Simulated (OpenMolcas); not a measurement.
**Ti³⁺: multiconfigurational calculation**

Ti³⁺, among 6 point charges of −1 e at 2.27 Å, octahedron (Oh), whose field is part of the energies. Computed at this level: state-averaged SS-CASPT2, IPEA shift 0.25, imaginary shift 0.1 hartree, closed shells 3s 3p correlated, active space 1 electron in the shell 3d, basis ANO-RCC-VDZP, DKH2 scalar Hamiltonian, spin-orbit coupling by RASSI with atomic mean-field integrals (OpenMolcas).

Input file:
```
&GATEWAY
Coord
1

Ti 0.0 0.0 0.0
Basis=ANO-RCC-VDZP
Group=XYZ
NoMove
AngMom=0.0 0.0 0.0
AMFI
XField
3 Angstrom 0
2.270000 0.000000 0.000000 -1.000000
0.000000 2.270000 0.000000 -1.000000
0.000000 0.000000 2.270000 -1.000000
&SEWARD
&RASSCF
FileOrb=start.orb
Symmetry=1
Spin=2
nActEl=1 0 0
Inactive=3 6
Ras2=5 0
CIRoot=5 5 1
SDav=5
CIMx=300
Iter=120 100
PrWF=0.3
OrbListing=Nothing
MaxOrb=0
>>> COPY $Project.JobIph JOB001
&RASSI
NrOfJobIphs=1 5
1 2 3 4 5
IphNames
JOB001
EJob
SpinOrbit
DIPRint=1.0
SOCoupling=1000.0
Subsets=2
Property=9
'ANGMOM' 1 'ANGMOM' 2 'ANGMOM' 3 'MLTPL  1' 1 'MLTPL  1' 2 'MLTPL  1' 3
'AMFI' 1 'AMFI' 2 'AMFI' 3
SOProperty=3
'ANGMOM' 1 'ANGMOM' 2 'ANGMOM' 3
>>> COPY JOB001 $Project.JobIph
&CASPT2
Multistate=5 1 2 3 4 5
NoMult
Frozen=2 3
IPEA=0.25
Imaginary=0.1
MaxIter=60
WThr=0.0 0.3 0.05
PrWF=0.5
NoMix
```

The file start.orb holds starting orbitals from an earlier step. A driver script formed the levels outside the program, from RASSI's spin-orbit matrix and the CASPT2 energies (for multi-state variants, the effective Hamiltonian), averaged over the components of each term or state. The log and the time are those of the CASPT2 step.

Command:
```bash
OMP_NUM_THREADS=1 MOLCAS_MEM=1689 MOLCAS_PROJECT=a pymolcas a.inp > a.log  # once for each step of the input, in one work folder
```

Log (extracts):
```
--- CASPT2 ---
Orbital specifications:
      -----------------------

      Symmetry species                           1   2
                                                ag  au
      Frozen orbitals                            2   3
      Inactive orbitals                          1   3
      Active orbitals                            5   0
      Secondary orbitals                         7  13
      Deleted orbitals                           0   0
      Number of basis functions                 15  19
Type of calculation                        SS-CASPT2
      Fock operator                              state-specific
      IPEA shift                                 0.25
      Real shift                                 0.00
      Imaginary shift                            0.10
      The input orbitals will be transformed to quasi-canonical
Reference energy:        -855.2807765511
      E2 (Non-variational):      -0.2080693442
      Shift correction:          -0.0000855051
      E2 (Variational):          -0.2081548494
      Total energy:            -855.4889314004
      Residual norm:              0.0000007651
      Reference weight:           0.96094
      Contributions to the CASPT2 correlation energy
      Active & Virtual Only:         -0.0000000000
      One Inactive Excited:          -0.0397139485
      Two Inactive Excited:          -0.1683553957
Reference energy:        -855.2807765511
      E2 (Non-variational):      -0.2080810108
      Shift correction:          -0.0000855304
      E2 (Variational):          -0.2081665413
      Total energy:            -855.4889430923
      Residual norm:              0.0000007677
      Reference weight:           0.96093
      Contributions to the CASPT2 correlation energy
      Active & Virtual Only:         -0.0000000000
      One Inactive Excited:          -0.0397255955
      Two Inactive Excited:          -0.1683554153
::    CASPT2 Root  1     Total energy:   -855.48893140
::    CASPT2 Root  2     Total energy:   -855.48894309
::    CASPT2 Root  3     Total energy:   -855.48893197
::    CASPT2 Root  4     Total energy:   -855.47915165
::    CASPT2 Root  5     Total energy:   -855.47922974
```

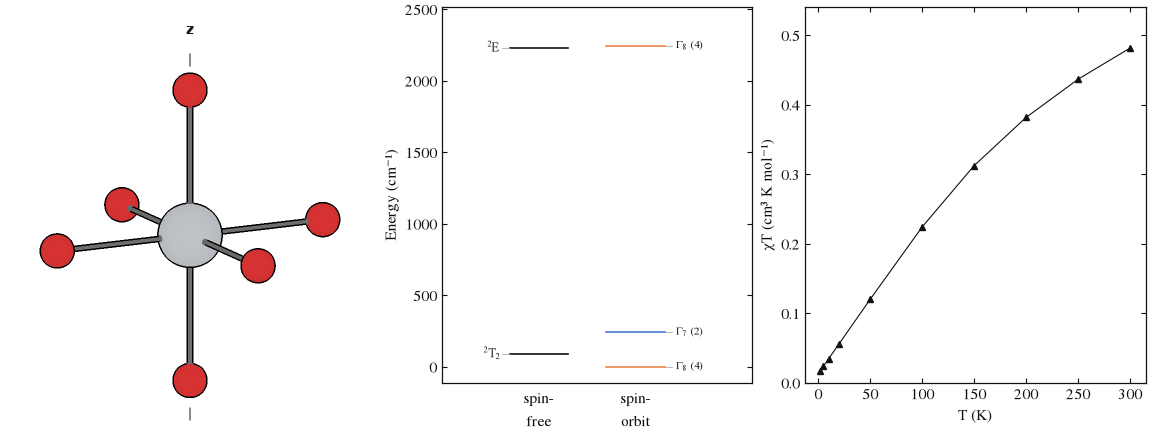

Figure 1. Ti³⁺ (3d) among 6 point charges of −1 e at 2.27 Å, arranged as: octahedron (Oh), with its levels and susceptibility. Labels give the representation in O, Td, D4 or D3 as the site allows (double group for half-integer spin) where it could be assigned and, in brackets, the degeneracy; spin-free states, where drawn, share the zero of the spin-orbit levels. Powder susceptibility by Van Vleck's formula. The ground level is Γ₈, 4-fold degenerate, 100 % from states of spin multiplicity 2. The next level lies at 241 cm⁻¹ (Γ₇). The lowest spin-free state is ²T₂, from the free-ion D term; of the same spin there follows at 2,140 cm⁻¹ (²E) above it. A ligand-field fit to the spin-free states gives |10Dq| = 2,140 cm⁻¹. χT is 0.0174 cm³ K mol⁻¹ at 2 K and 0.482 at 300 K, an effective moment of 1.96 μB.

Results in brief:

| quantity | value |
| --- | --- |
| outcome | converged |
| energy of the lowest spin-free term | −855.48894 hartree |
| energy of the lowest spin-orbit level | −855.48935 hartree |
| CASPT2 correlation energy | −0.2082 hartree |
| largest spread among components of a term | 17.1 cm⁻¹ |
| lowest reference weight | 0.961 |
| hardware | 1 thread of AMD EPYC (Zen 4), 64 GiB of memory available, shared host |

Remarks:

Caveats: point charges lack covalency, field too small at true ligand charges.
